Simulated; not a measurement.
# Cost against accuracy in the optics of LiF (Griceite), part 2 of 2

How far do the settings move the optical read-outs of LiF (Griceite)?

DFT, PBE, plane-wave PAW, default files, scalar-relativistic, independent-particle optical response without local fields.

So far, electronic dielectric constant ε∞, mean over x, y and z (by symmetry where fewer were run): step 2 (spectrum) 2.09.

In doubt: masses and optical values from hybrid runs of this build are listed as unsure, which bears on optical spectra.

## 6. Functional r2SCAN

r2SCAN is a meta-GGA; through the kinetic-energy density it tends to open gaps somewhat over a GGA.

This step: DFT, r2SCAN, plane-wave PAW, default files, scalar-relativistic, independent-particle optical response without local fields.

The input, input.yaml:

```yaml
crystal:
  lattice:
    - [0.0, 2.014, 2.014]
    - [2.014, 0.0, 2.014]
    - [2.014, 2.014, 0.0]
  atoms:
    - { symbol: F, position: [0.5, 0.5, 0.5] }
    - { symbol: Li, position: [0.0, 0.0, 0.0] }
kpoints:
  mp_grid: { grid: [10, 10, 10] }
scf:
  occupations: { method: fixed }
hamiltonian:
  xc: r2scan
  pseudopotentials: { kind: paw }
output:
  optics:
    e_range: [0, 20]
    de: 0.05
    sigma: 0.15
    nscf_kmesh: { grid: [12, 12, 12] }
    bands: { spectra_wanted_up_to: 20 }
```

Command:

```sh
> dft run input.yaml --threads 4 --pin off --max-ram 8192MiB --backend cpu --events-out ev --progress --plain --runs-dir out
```

Numbers of over 12 decimals in the logs are rounded to 6 here.

What it wrote:

```text
[...]
Crystal: 2 atoms, lattice volume = 16.338 Å³
Basis set: ecut = 500 eV, 411 PW (Γ), exchange–correlation on 96×96×96 points (64 copies of the dense FFT grid, shifted against one another)
Bands: 9, of which v1, the nominal top of the filled ones, is band 5 counted from 1 (4 counted from 0)
[...]
k-points: 47 of 1000
[...]
SCF 1 converged in 8 iterations: F = -1018.328842 eV  dr2 = 4.06e-13
[...]
SCF converged after 8 iterations
Free energy (F): -1018.328842 eV
[...]
Fermi energy:    0.367824 eV
[...]
(head of the table of spectra)
# eps_inf(xx yy zz) = 1.975266 1.975266 1.975266
# eps_inf_bands = all
# eps_inf_summed_bands(xx yy zz) = 1.901000 1.901000 1.901000
# eps_inf_completed(xx yy zz) = 1.975266 1.975266 1.975266
# k_sum = mesh_cells
# eps2_relative_error = 0.0019
# eps_inf_relative_error = 0.0051
# f_sum_n_eff(xx yy zz) = 5.074702 5.074702 5.074702 of n_electrons = 10.000000
# f_sum_n_eff_momentum_only(xx yy zz) = 3.615755 3.615755 3.615755
# n_bands = 14
# n_bands_set_by = photon_energy
# valid_up_to_ev = 32.596920
# evaluated_top_ev = 86.700000
# all_electron_strengths = true
# band_completion = completed
# lanczos_steps = 6
# wanted_up_to_ev = 20.000000
# change_inside_cells = 0.0002 (estimated)
```

Wall time 2 s (4 threads of Intel Xeon 6975P-C (Granite Rapids), shared host); peak memory 0.6 GiB.

Read-outs, printed or worked out from the files:

| Item | Value |
| --- | --- |
| electronic dielectric constant ε∞, mean over x, y and z (by symmetry where fewer were run) | 1.975 |
| absorption onset, first axis (α over 10⁴ cm⁻¹, or the direct gap if that lies higher) | 10.06 eV |
| main peak of Im epsilon, first axis | 18.22 eV |
| least direct gap on the mesh | 10.06 eV |
| spectra valid up to | 32.60 eV |
| program's estimate of the k-sum error in Im epsilon | 0.19 % |
| electrons in the f-sum | 5.075 |

The Im ε has structure finer than the step of the table below, so its rows give means over 2 eV, whole bins alone (the curve runs from 0 to 20 eV). Peaks (eV: height): base run 11.2: 2.84, 17.1: 3.48, 19.5: 4.24; functional r2SCAN 12.2: 2.56, 18.2: 3.51.

The runs together. The Im ε by photon energy; means over each step:

| photon energy (eV) | base run | functional r2SCAN |
| --- | --- | --- |
| 6 | 0 | 0 |
| 8 | 0.00100 | 0 |
| 10 | 0.872 | 0.221 |
| 12 | 2.17 | 1.69 |
| 14 | 1.02 | 1.46 |
| 16 | 0.930 | 0.629 |
| 18 | 1.47 | 1.51 |

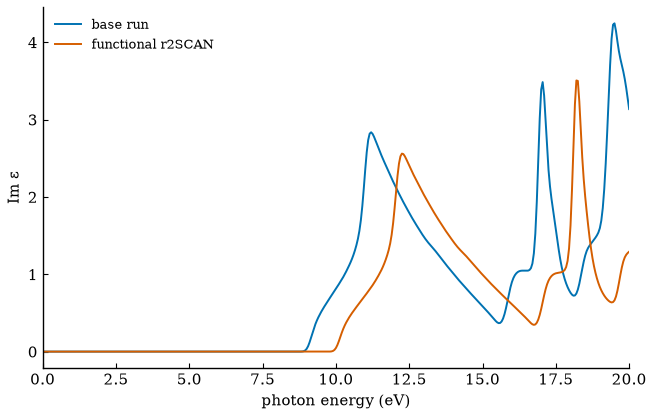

Im ε, plotted against photon energy.

ε∞ goes from 2.09 to 1.98, the least direct gap goes from 9.09 to 10.1 eV and the onset goes from 9.09 to 10.1 eV, at 1.5 times the base run's time.

## 7. Static response with local fields, r2SCAN

A static field by perturbation theory: the induced potential is included, and the Born charges come with it.

This step: DFT, r2SCAN, plane-wave PAW, default files, scalar-relativistic, static field response by perturbation theory with local fields.

input.yaml, the sections that differ from step 6:

```yaml
dielectric: {}
# crystal, kpoints, scf, hamiltonian: as in step 6
# output: removed
```

What it wrote:

```text
[...]
Crystal: 2 atoms, lattice volume = 16.338 Å³
Basis set: ecut = 500 eV, 411 PW (Γ), exchange–correlation on 96×96×96 points (64 copies of the dense FFT grid, shifted against one another)
Bands: 9, of which v1, the nominal top of the filled ones, is band 5 counted from 1 (4 counted from 0)
[...]
k-points: 102 of 1000 (irreducible under 8 space group operations, time reversal used)
[...]
SCF 1 converged in 7 iterations: F = -1018.328842 eV  dr2 = 4.96e-11
[...]
DFPT response loops at Γ: preconditioner auto → none (the input reference at scf.mixing.eps_inf says where Resta's filter doesn't serve); β = 0.50; Broyden in place of MSR1
SCF converged after 7 iterations
Free energy (F): -1018.328842 eV
[...]
Fermi energy:    0.367820 eV
[...]
ε∞ (high-frequency dielectric tensor):
[...]
```

Wall time 1.7 s (4 threads); peak memory 0.56 GiB; 5.5 s of CPU time.

Read-outs, printed or worked out from the files:

* electronic dielectric constant ε∞, mean over x, y and z (by symmetry where fewer were run): 1.984

ε∞ with local fields:

```
1.98 0.00 0.00
0.00 1.98 0.00
0.00 0.00 1.98
```

Diagonal elements. Born, by row:

| atom | Z*xx (e) | Z*yy (e) | Z*zz (e) |
| --- | --- | --- | --- |
| F1 | -1.046 | -1.046 | -1.046 |
| Li2 | 1.046 | 1.046 | 1.046 |

The ε∞ with local fields is isotropic, 1.98.

## 8. Runs side by side

Missteps, static runs and runs along another axis are left out of this table.

Times are for 4 threads of Intel Xeon 6975P-C (Granite Rapids), shared host. The series side by side:

| no. | run | electronic dielectric constant ε∞, mean over x, y and z (by symmetry where fewer were run) | least direct gap on the mesh (eV) | time | memory (GiB) |
| --- | --- | --- | --- | --- | --- |
| 1 | spectrum | 2.086 | 9.089 | 1.3 s | 0.54 |
| 2 | base functional on a coarse mesh, 10×10×10 (k not converged) | 2.038 | 9.089 | 0.6 s | 0.34 |
| 3 | hybrid HSE06 (k not converged) | 1.846 | 11.40 | 2.1 min | 0.76 |
| 4 | functional LDA | 2.145 | 8.843 | 1.3 s | 0.55 |
| 5 | functional r2SCAN | 1.975 | 10.06 | 2 s | 0.60 |

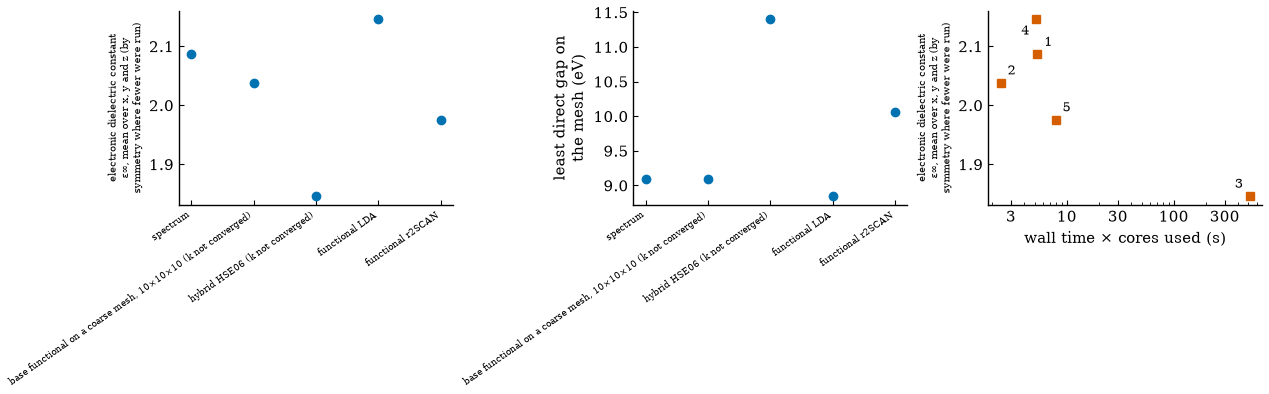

The series as plots; the last panel sets the first result against cost, with the runs numbered as in the table.

## 9. What came out

| Quantity | Value |
| --- | --- |
| electronic dielectric constant ε∞, mean over x, y and z (by symmetry where fewer were run) (independent particles) | 2.09 |
| absorption onset, first axis (α over 10⁴ cm⁻¹, or the direct gap if that lies higher) | 9.09 eV |
| main peak of Im epsilon, first axis | 19.5 eV |
| electronic dielectric constant ε∞, mean over x, y and z (by symmetry where fewer were run) (static response with local fields, r2SCAN) | 1.98 |

**Reading.** ε∞ moves most in “hybrid HSE06, against base functional on a coarse mesh, 10×10×10” (-9 %), “functional r2SCAN” (-5 %) and “functional LDA” (+3 %). Lines 0.15 eV wide carry a tail of absorption under the direct gap, past the threshold already at 9.01 eV. Across the runs of step 8 the electronic dielectric constant ε∞, mean over x, y and z (by symmetry where fewer were run) runs from 1.85 (hybrid HSE06 (k not converged)) to 2.15 (functional LDA), while the wall time spans a factor of 214. In the base spectrum excitons and phonon-assisted transitions are missing, and so are local fields; PBE gaps are as a rule too small, which pulls the onset down and ε∞ up. In the base run ε includes the program's bounded estimate of what the bands above those summed add.

[Logs are printed without paths, hosts, clocks, repeated set-up lines and the standing remarks that a program may print on its own settings, such as how far it seeks lower states.]

[Hosts, paths, dates, database ids (printed as entryN), source tags and the programs' standing remarks are cut or masked in the printed files.]
